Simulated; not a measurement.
# Zone-centre vibrations of RbBr

RbBr in the cubic space group Fm3̄m, with a = 6.668 Å. Zone-centre modes computed with LDA by linear response (a plane-wave cutoff of 599 eV and 8 × 8 × 8 k-points), at the computed lattice constants. Each line is drawn with a width of 4 cm⁻¹, chosen for the plot; the lines are those of transverse modes, and the longitudinal ones of polar modes lie higher.

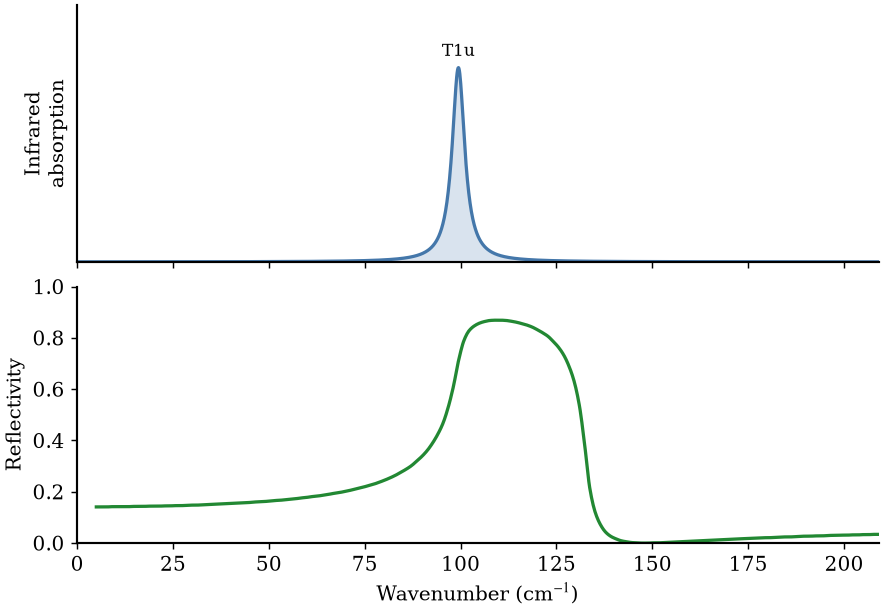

With two atoms in the primitive cell there are 3 optical modes. The two transverse ones lie at 99.4 cm⁻¹; the longitudinal one is lifted by its electric field. The crystal has a centre of inversion, so no mode shows in both spectra. The vibrations raise the dielectric constant from 2.73 (electrons alone) to 4.85. By the Lyddane–Sachs–Teller relation the longitudinal partner of the single infrared mode then lies at 133 cm⁻¹. More than 80 % of the light is reflected from about 100 to 125 cm⁻¹: the reststrahlen band. The reflectivity treats each mode as an oscillator whose damping is assumed to be 2 % of its frequency.

Run time: 46 s on 4 threads of Arm Neoverse V2, shared host (DFPT phonons and Raman tensors, LDA, RbBr, 2 atoms, k-mesh 8×8×8, cutoff 598.7 eV).
